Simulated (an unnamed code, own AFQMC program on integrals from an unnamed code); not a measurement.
# CH₂Si (singlet): AFQMC on the coupled-cluster ladder at scale of all distances = 0.867, cc-pVDZ, part 2 of 2

unnamed code, Gaussian basis, and an in-house AFQMC program on its integrals; all values are calculated; cc-pVDZ, frozen cores. Earlier steps stand in the parts before.

## Step 14: UHF

Input file in.yaml:

```yaml
crystal:
  periodic: [false, false, false]
  atoms:
    - {symbol: Si, position_ang: [0.000000, 0.000000, 0.407194]}
    - {symbol: C, position_ang: [0.000000, 0.000000, -1.131340]}
    - {symbol: H, position_ang: [0.000000, 1.102200, 1.067484]}
    - {symbol: H, position_ang: [0.000000, -1.102200, 1.067484]}
basis:
  gaussian: {orbitals: cc-pVDZ}
magnetization: {spin_polarized: true, initial_magnetization: 0}
hamiltonian: {xc: hf}
output: {orbitals: {seedname: orbitals}}
```

The run is started by

```console
dft run in.yaml --threads 1 --pin off --events-out ev --progress --plain --max-ram 1382MiB
```

Log, shortened:

```text
Functional definition: HF
  name "HF"
  cite "Fock, Z. Phys. 61, 126 (1930) doi:10.1007/BF01340294"
  parent pbe
[...]
402 factors; integrals over basis functions are off by at most 7.7e-4 eV
[...]
mean field -8917.00212943 eV, -327.6937840953 hartree, gradient 8.3e-6 eV, S^2 0.824593; 6 other end points of the search recorded, 0 dependent functions left out
reference -8917.00212943 eV, -327.6937840953 hartree; 11, 11 occupied and 31, 31 virtual orbitals, 402 factors
Total energy: -8917.00212943 eV, -327.6937840953 hartree
```

Run time: 0.66 s. Hardware: 1 thread of Arm Neoverse V2, shared host.

From the report: ⟨S²⟩ of the determinant 0.825 (pure singlet: 0.00). The determinant is far from a pure spin state, so its energy mixes those of several spin states (harmless only where they are near-degenerate, as at dissociation).

## Step 15: CCSD(T) on UHF

in.yaml, as its differences from that of step 14:

```diff
@@ -10,3 +10,2 @@
 magnetization: {spin_polarized: true, initial_magnetization: 0}
-hamiltonian: {xc: hf}
-output: {orbitals: {seedname: orbitals}}
+correlation: {method: ccsd_t, electrons: outside_noble_gas, hamiltonian_folder: ham}
```

The command is unchanged.

Log, shortened:

```text
Functional definition: HF
  name "HF"
  cite "Fock, Z. Phys. 61, 126 (1930) doi:10.1007/BF01340294"
  parent pbe
[...]
402 factors; integrals over basis functions are off by at most 7.7e-4 eV
[...]
mean field -8917.00212943 eV, -327.6937840953 hartree, gradient 2.5e-6 eV, S^2 0.824593; 22 other end points of the search recorded, 0 dependent functions left out
determinant -8917.00212943 eV, -327.6937840953 hartree, with singles and doubles -8922.78076530 eV, -327.9061450469 hartree
[...]
reference -8917.00212943 eV, -327.6937840953 hartree; 5, 5 occupied and 31, 31 virtual orbitals, 402 factors
second order -4.71367354 eV of doubles, -0.00000000 eV of singles
cycle   1  -5.79763768 eV  change   -2.2e-6 eV  update   2.8e-6
perturbative correction -0.24729874 eV, -0.0090880611 hartree
WARN: the results are in doubt because among natural orbitals full CI differs from the method by +0.497 eV
Total energy: -8923.04706585 eV, -327.9159314114 hartree
In doubt: among natural orbitals full CI differs from the method by +0.497 eV
```

Wall time 5.5 s (1 thread of Arm Neoverse V2, shared host).

From the report: ⟨S²⟩ of the determinant 0.825 (pure singlet: 0.00); correlation -6.0449 eV; T1 0.023; largest double amplitude 0.15. The determinant is far from a pure spin state, so its energy mixes those of several spin states (harmless only where they are near-degenerate, as at dissociation). Mind the lines of doubt at the end of the log.

This run also writes the integrals to the folder ham.

## Step 16: CCSDT(Q) on UHF

in.yaml, as its differences from that of step 15:

```diff
@@ -10,2 +10,2 @@
 magnetization: {spin_polarized: true, initial_magnetization: 0}
-correlation: {method: ccsd_t, electrons: outside_noble_gas, hamiltonian_folder: ham}
+correlation: {method: ccsdt_q, electrons: outside_noble_gas}
```

The command is unchanged.

Log, shortened:

```text
Functional definition: HF
  name "HF"
  cite "Fock, Z. Phys. 61, 126 (1930) doi:10.1007/BF01340294"
  parent pbe
[...]
794 factors; integrals over basis functions are off by at most 2.0e-7 eV
[...]
mean field -8917.00221767 eV, -327.6937873380 hartree, gradient 2.9e-6 eV, S^2 0.824593; 22 other end points of the search recorded, 0 dependent functions left out
[...]
reference -8917.00221767 eV, -327.6937873380 hartree; 5, 5 occupied and 31, 31 virtual orbitals, 794 factors
second order -4.71369862 eV of doubles, -0.00000000 eV of singles
cycle   1  -5.39654903 eV  change   -6.8e-1 eV  update   8.4e-2
[...]
cycle  35  -5.80742973 eV  change    6.0e-7 eV  update   3.2e-7
perturbative correction -0.02743445 eV, -0.0010081974 hartree
Total energy: -8922.83708184 eV, -327.9082146415 hartree
```

Run time: 24 s. Hardware: 1 thread of Arm Neoverse V2, shared host; peak memory 0.29 GiB.

From the report: ⟨S²⟩ of the determinant 0.825 (pure singlet: 0.00); correlation -5.8349 eV; T1 0.163; largest double amplitude 0.28. The determinant is far from a pure spin state, so its energy mixes those of several spin states (harmless only where they are near-degenerate, as at dissociation).

## Step 17: Phaseless AFQMC, CISD trial on UHF

It reads the integrals that the CCSD(T) run on this determinant wrote.

The run is started by

```console
afqmc ham --method phaseless --trial cisd --walkers 70 --populations 1 --least-time 40 --time-step 0.005 --steps-per-block 50 --equilibration-blocks 28 --max-blocks 300 --target-error 0.00038 --factor-cut 1e-05 --start spin_pure --seed 1221 --release-times 0.24,0.51,0.99,1.62,2.4 --release-step 0.03 --release-every 4 --taylor-order 6
```

Log:

```text
orbitals 36  electrons 5 5  factors 277 of 402
reference energy -327.69378410 Eh
CCSD correlation -0.21305902 Eh in 18 cycles, weight of the determinant in the CISD state 0.8523
energy of the start -327.923134 Eh
 block  time / (1/Eh)  mean weight  energy / Eh
     1     0.250  1.0006  -327.910550
     2     0.500  1.0020  -327.907348
     3     0.750  0.9993  -327.906769
     4     1.000  1.0001  -327.907840
     5     1.250  0.9981  -327.909561
     6     1.500  1.0009  -327.908775
     7     1.750  1.0002  -327.909458
     8     2.000  1.0002  -327.910715
     9     2.250  0.9995  -327.905342
    10     2.500  1.0004  -327.909337
    11     2.750  0.9985  -327.908132
    16     4.000  1.0005  -327.911474
    21     5.250  1.0010  -327.909938
    26     6.500  0.9985  -327.907869
    31     7.750  0.9998  -327.907891
    36     9.000  1.0024  -327.907232
    41    10.250  0.9984  -327.905478
    46    11.500  1.0014  -327.906148
    51    12.750  0.9974  -327.910803
    56    14.000  0.9988  -327.907380
    61    15.250  0.9983  -327.904383
    66    16.500  0.9975  -327.908876
    71    17.750  0.9992  -327.904266
    76    19.000  0.9982  -327.903386
    81    20.250  0.9997  -327.903262
    86    21.500  1.0023  -327.903446
    91    22.750  1.0000  -327.905041
    96    24.000  1.0011  -327.916762
   101    25.250  0.9992  -327.903139
   106    26.500  1.0010  -327.900765
   111    27.750  0.9956  -327.909962
   116    29.000  1.0025  -327.905227
   121    30.250  1.0017  -327.901747
   126    31.500  1.0017  -327.901654
   131    32.750  1.0016  -327.903872
   136    34.000  0.9994  -327.903215
   141    35.250  0.9999  -327.905752
   146    36.500  0.9988  -327.906529
   151    37.750  0.9992  -327.902690
   156    39.000  1.0006  -327.911565
   161    40.250  0.9986  -327.903813
   166    41.500  1.0028  -327.899471
   171    42.750  0.9991  -327.907690
   176    44.000  1.0019  -327.903091
   181    45.250  1.0002  -327.905603
   186    46.500  0.9993  -327.905353
   191    47.750  1.0010  -327.904127
   196    49.000  0.9995  -327.907192
   201    50.250  1.0011  -327.905591
   206    51.500  0.9996  -327.908405
blocks merged  error / Eh  count
     1  0.000214  180
     2  0.000266  90
     4  0.000323  45
     8  0.000359  22
    16  0.000424  11
released: time / (1/Eh)  energy / Eh  error  mean overlap
  0.24  -327.906199  0.000526  1.0038
  0.51  -327.906002  0.000559  1.0012
  0.99  -327.906813  0.000673  0.9885
  1.62  -327.906832  0.000768  1.0078
  2.40  -327.906874  0.000844  1.0021
energy -327.905515 +/- 0.000359 Eh
```

Energy -8922.7636 ± 0.0098 eV. Caveats: constraint bias not in the error; large difference.

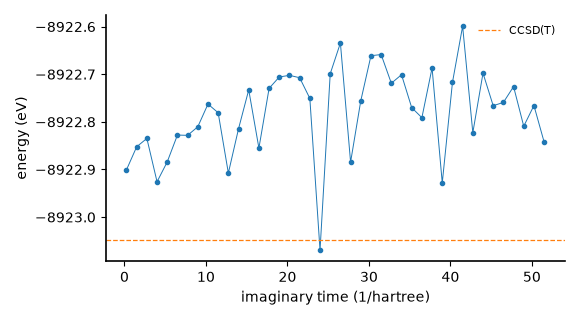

Block energies along the walk.

## Step 18: Phaseless AFQMC, single-determinant trial on UHF

It reads the integrals that the CCSD(T) run on this determinant wrote.

The run is started by

```console
afqmc ham --method phaseless --trial hf --walkers 140 --populations 1 --least-time 40 --time-step 0.005 --steps-per-block 20 --equilibration-blocks 112 --max-blocks 600 --target-error 0.00114 --factor-cut 1e-05 --start spin_pure --seed 1449 --taylor-order 6
```

Log:

```text
orbitals 36  electrons 5 5  factors 277 of 402
reference energy -327.69378410 Eh
CCSD correlation -0.21305902 Eh in 18 cycles, weight of the determinant in the CISD state 0.8523
energy of the start -327.688806 Eh
 block  time / (1/Eh)  mean weight  energy / Eh
     1     0.100  0.9998  -327.726314
     2     0.200  1.0007  -327.761623
     3     0.300  1.0009  -327.790965
     4     0.400  1.0023  -327.812447
     5     0.500  1.0004  -327.821932
     6     0.600  0.9996  -327.825582
     7     0.700  1.0003  -327.836859
     8     0.800  1.0004  -327.853529
     9     0.900  1.0011  -327.859235
    10     1.000  1.0011  -327.870153
    18     1.800  1.0002  -327.885547
    35     3.500  0.9978  -327.917523
    52     5.200  1.0008  -327.919430
    69     6.900  1.0003  -327.920144
    86     8.600  0.9999  -327.913780
   103    10.300  1.0015  -327.915983
   120    12.000  0.9990  -327.944326
   137    13.700  1.0006  -327.891502
   154    15.400  0.9980  -327.878266
   171    17.100  1.0015  -327.896175
   188    18.800  1.0001  -327.892243
   205    20.500  0.9992  -327.920456
   222    22.200  1.0021  -327.913600
   239    23.900  0.9990  -327.914003
   256    25.600  1.0004  -327.887747
   273    27.300  0.9998  -327.902563
   290    29.000  0.9992  -327.876867
   307    30.700  0.9995  -327.911387
   324    32.400  1.0003  -327.924482
   341    34.100  1.0013  -327.944876
   358    35.800  1.0006  -327.895137
   375    37.500  1.0030  -327.919416
   392    39.200  1.0016  -327.895917
   409    40.900  1.0008  -327.904948
   426    42.600  0.9995  -327.885471
   443    44.300  1.0019  -327.942452
   460    46.000  0.9976  -327.891634
   477    47.700  0.9996  -327.899968
   494    49.400  0.9999  -327.905847
   511    51.100  0.9997  -327.889699
   528    52.800  0.9997  -327.891417
   545    54.500  0.9994  -327.898190
   562    56.200  1.0007  -327.932022
   579    57.900  0.9990  -327.915121
   596    59.600  0.9997  -327.902320
   613    61.300  0.9999  -327.897442
   630    63.000  1.0004  -327.902876
   647    64.700  1.0001  -327.904065
   664    66.400  1.0015  -327.897399
   681    68.100  1.0023  -327.910038
   698    69.800  0.9991  -327.914708
blocks merged  error / Eh  count
     1  0.000672  600
     2  0.000911  300
     4  0.001206  150
     8  0.001572  75
    16  0.001779  37
    32  0.001838  18
    64  0.001272  9
energy -327.904017 +/- 0.001838 Eh
```

Hardware: 1 thread of Arm Neoverse V2, shared host.

Energy -8922.7229 ± 0.0500 eV. Caveats: constraint bias not in the error; error above the target; large difference.

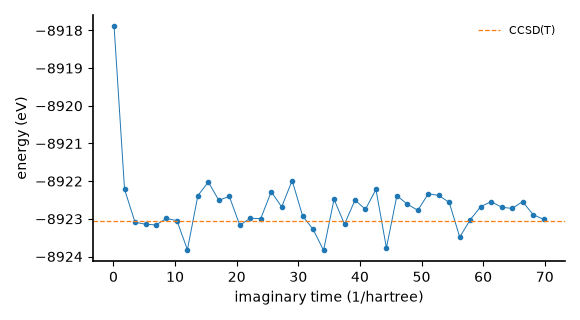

Block energies along the walk.

## Step 19: Free-projection AFQMC, CISD trial on UHF

It reads the integrals that the CCSD(T) run on this determinant wrote.

The run is started by

```console
afqmc ham --method free --trial cisd --walkers 70 --time-step 0.03 --max-blocks 80 --target-error 0.00038 --factor-cut 1e-05 --seed 1810 --times 0,0.21,0.42,0.81,1.2,1.8,2.4,3 --taylor-order 8
```

Log:

```text
orbitals 36  electrons 5 5  factors 277 of 402
reference energy -327.69378410 Eh
CCSD correlation -0.21305902 Eh in 18 cycles, weight of the determinant in the CISD state 0.8523
repeat  energy at the last time / Eh  error
    10  -327.917382  0.000826
    20  -327.917852  0.000834
    30  -327.917870  0.000712
    40  -327.917328  0.000647
    50  -327.917590  0.000605
    60  -327.917770  0.000565
    70  -327.917801  0.000510
    80  -327.918091  0.000471
time / (1/Eh)  energy / Eh  error  mean overlap
  0.00  -327.906867  0.000147  1.1727
  0.21  -327.911058  0.000188  1.1746
  0.42  -327.913613  0.000227  1.1662
  0.81  -327.915340  0.000233  1.1755
  1.20  -327.916333  0.000272  1.1932
  1.80  -327.917349  0.000301  1.2069
  2.40  -327.917136  0.000438  1.2239
  3.00  -327.918091  0.000471  1.2229
energy -327.918091 +/- 0.000471 Eh
```

Energy -8923.1058 ± 0.0128 eV. Caveats: remainder of the start not in the error; start is not spin pure; large difference.

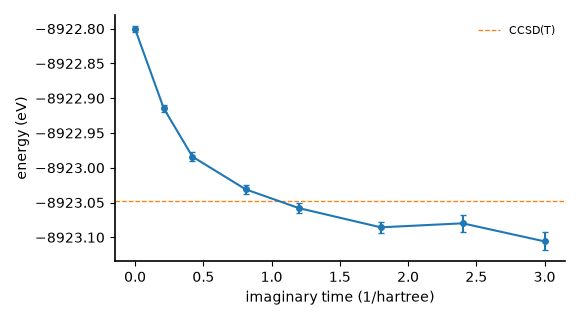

Energy against projection time, with error bars.

## Step 20: Free-projection AFQMC, first-order trial on UHF (settings varied)

It reads the integrals that the CCSD(T) run on this determinant wrote.

The run is started by

```console
afqmc ham --method free --trial mp1 --walkers 100 --time-step 0.02 --max-blocks 60 --target-error 0.00076 --factor-cut 1e-05 --seed 628 --times 0.0,0.4,0.8,1.6,2.4 --taylor-order 8
```

Log:

```text
orbitals 36  electrons 5 5  factors 277 of 402
reference energy -327.69378410 Eh
CCSD correlation -0.21305902 Eh in 18 cycles, weight of the determinant in the CISD state 0.8523
repeat  energy at the last time / Eh  error
    10  -327.916880  0.000967
    20  -327.916952  0.000637
    30  -327.916053  0.000737
time / (1/Eh)  energy / Eh  error  mean overlap
  0.00  -327.906458  0.000281  1.1003
  0.40  -327.911382  0.000280  1.1039
  0.80  -327.912514  0.000312  1.1289
  1.60  -327.915651  0.000534  1.1090
  2.40  -327.916069  0.000711  1.1148
energy -327.916069 +/- 0.000711 Eh
```

Energy -8923.0508 ± 0.0194 eV. Caveats: remainder of the start not in the error; start is not spin pure; large difference.

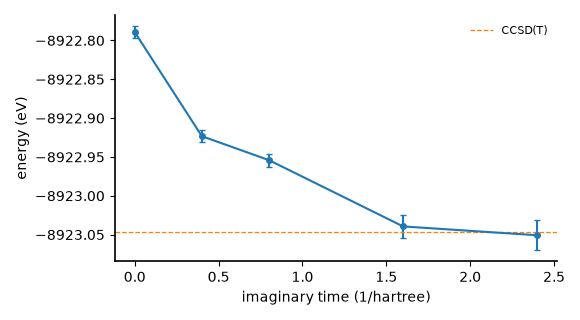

Energy against projection time, with error bars.

## Step 21: Phaseless AFQMC, CID trial on UHF (settings varied)

It reads the integrals that the CCSD(T) run on this determinant wrote.

The run is started by

```console
afqmc ham --method phaseless --trial cid --walkers 10 --populations 1 --least-time 40 --time-step 0.0025 --steps-per-block 10 --equilibration-blocks 120 --max-blocks 800 --target-error 0.00076 --factor-cut 0.001 --start determinant --seed 7551 --release-times 0.3,0.6,0.9,1.2 --release-step 0.02 --release-every 40 --taylor-order 4
```

Log:

```text
orbitals 36  electrons 5 5  factors 189 of 402
reference energy -327.69378410 Eh
CCSD correlation -0.21304201 Eh in 18 cycles, weight of the determinant in the CISD state 0.8524
energy of the start -327.906861 Eh
 block  time / (1/Eh)  mean weight  energy / Eh
     1     0.025  0.9985  -327.906059
     2     0.050  1.0006  -327.905356
     3     0.075  1.0039  -327.903976
     4     0.100  0.9970  -327.903505
     5     0.125  1.0008  -327.903615
     6     0.150  1.0002  -327.903472
     7     0.175  1.0007  -327.902830
     8     0.200  1.0008  -327.902634
     9     0.225  0.9998  -327.902911
    10     0.250  0.9999  -327.903450
    24     0.600  0.9995  -327.906635
    47     1.175  0.9979  -327.906181
    70     1.750  0.9986  -327.910000
    93     2.325  0.9971  -327.910348
   116     2.900  0.9987  -327.912635
   139     3.475  0.9991  -327.909160
   162     4.050  0.9986  -327.908667
   185     4.625  0.9982  -327.908982
   208     5.200  0.9994  -327.925253
   231     5.775  1.0006  -327.907114
   254     6.350  0.9974  -327.913388
   277     6.925  0.9986  -327.920268
   300     7.500  1.0002  -327.914537
   323     8.075  1.0025  -327.910662
   346     8.650  1.0003  -327.911183
   369     9.225  0.9988  -327.911299
   392     9.800  0.9972  -327.913229
   415    10.375  1.0016  -327.930081
   438    10.950  1.0009  -327.919334
   461    11.525  1.0039  -327.916631
   484    12.100  0.9981  -327.916371
   507    12.675  1.0000  -327.922656
   530    13.250  1.0005  -327.917839
   553    13.825  1.0001  -327.919553
   576    14.400  0.9976  -327.923239
   599    14.975  1.0038  -327.922690
   622    15.550  0.9985  -327.919036
   645    16.125  0.9985  -327.916962
   668    16.700  1.0007  -327.917383
   691    17.275  0.9994  -327.912202
   714    17.850  1.0001  -327.915458
   737    18.425  1.0034  -327.912014
   760    19.000  1.0004  -327.907606
   783    19.575  1.0014  -327.910124
   806    20.150  0.9974  -327.921538
   829    20.725  0.9986  -327.920037
   852    21.300  1.0016  -327.913335
   875    21.875  1.0002  -327.907981
   898    22.450  1.0010  -327.905238
blocks merged  error / Eh  count
     1  0.000240  800
     2  0.000333  400
     4  0.000459  200
     8  0.000624  100
    16  0.000830  50
    32  0.001063  25
    64  0.001345  12
released: time / (1/Eh)  energy / Eh  error  mean overlap
  0.30  -327.916459  0.001746  0.9637
  0.60  -327.917655  0.001396  0.9886
  0.90  -327.917753  0.002248  0.9691
  1.20  -327.920321  0.001970  0.9214
energy -327.915178 +/- 0.001063 Eh
```

Energy -8923.0266 ± 0.0289 eV. The run doesn't count as converged. Caveats: constraint bias not in the error; error not settled; large difference. The error still grows with block length (0.0226 to 0.0366 eV), so the bar may be too small.

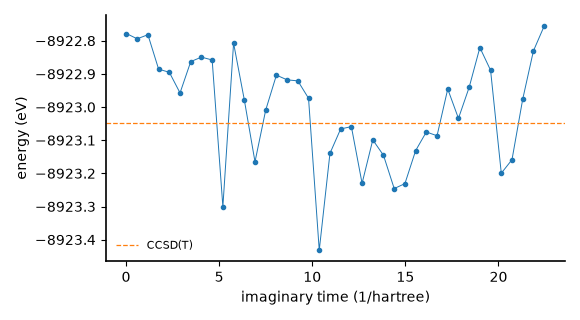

Block energies along the walk.

## Step 22: Free-projection AFQMC, first-order trial on UHF (settings varied)

It reads the integrals that the CCSD(T) run on this determinant wrote.

The run is started by

```console
afqmc ham --method free --trial mp1 --walkers 50 --time-step 0.08 --max-blocks 5 --target-error 0.00076 --factor-cut 1e-05 --seed 6597 --times 0.0,0.4,0.8,1.6,2.4 --taylor-order 6
```

Log:

```text
orbitals 36  electrons 5 5  factors 277 of 402
reference energy -327.69378410 Eh
CCSD correlation -0.21305902 Eh in 18 cycles, weight of the determinant in the CISD state 0.8523
repeat  energy at the last time / Eh  error
no energy: too few repeats
```

Hardware: 1 thread of Arm Neoverse V2, shared host.

No energy. The run doesn't count as converged. Caveats: large difference.

## Step 23: All levels side by side

On the RHF determinant, counted from CCSDT(Q) (a yardstick, not exact):

```tsv
level	energy (eV)	from CCSDT(Q) (meV)	statistical error (meV)
HF	-8916.3095	+6527.3	
MP2	-8921.4261	+1410.7	
CCSD	-8922.5530	+283.8	
CCSD(T)	-8922.7772	+59.5	
CCSDT(Q)	-8922.8367	0.0	
Phaseless AFQMC, single-determinant trial, step 0.005, 140 walkers	-8922.9213	-84.5	69.0
Free-projection AFQMC, first-order trial, step 0.02, 100 walkers	-8922.8315	+5.2	19.4
```

On the UHF determinant, counted from CCSDT(Q) (a yardstick, not exact):

```tsv
level	energy (eV)	from CCSDT(Q) (meV)	statistical error (meV)
HF	-8917.0021	+5835.0	
MP2	-8921.7158	+1121.3	
CCSD	-8922.7998	+37.3	
CCSD(T)	-8923.0471	-210.0	
CCSDT(Q)	-8922.8371	0.0	
Phaseless AFQMC, CISD trial, step 0.005, 70 walkers	-8922.7636	+73.5	9.8
Phaseless AFQMC, single-determinant trial, step 0.005, 140 walkers	-8922.7229	+114.2	50.0
Free-projection AFQMC, CISD trial, step 0.03, 70 walkers	-8923.1058	-268.8	12.8
Free-projection AFQMC, first-order trial, step 0.02, 100 walkers	-8923.0508	-213.7	19.4
```

The functionals' totals stand on their own zeros and serve differences with other points: PBE -8933.126 eV; r2SCAN -8937.495 eV; PBE0 -8934.090 eV; B3LYP -8939.498 eV; wB97M-V -8937.642 eV; B2PLYP -8934.188 eV.

## Step 24: Results

This closing draws on all 2 parts.

```
                                                      quantity              value
                                  CCSD(T) on RHF from CCSDT(Q)          +59.5 meV
Phaseless AFQMC, single-determinant trial on RHF from CCSDT(Q)   -84.5 ± 69.0 meV
                                  CCSD(T) on UHF from CCSDT(Q)         -210.0 meV
              Phaseless AFQMC, CISD trial on UHF from CCSDT(Q)    +73.5 ± 9.8 meV
Phaseless AFQMC, single-determinant trial on UHF from CCSDT(Q)  +114.2 ± 50.0 meV
        Free-projection AFQMC, CISD trial on UHF from CCSDT(Q)  -268.8 ± 12.8 meV
```

**Reading.** On UHF the phaseless walk with the CISD trial lies +73.5 meV from CCSDT(Q), 8 times its error bar. Free projection has no constraint; at the last time it gives -268.8 ± 12.8 meV, and from a start that isn't spin pure other spins can mix in. Error bars are statistical and leave out the constraint, the time step and what remains of the start.
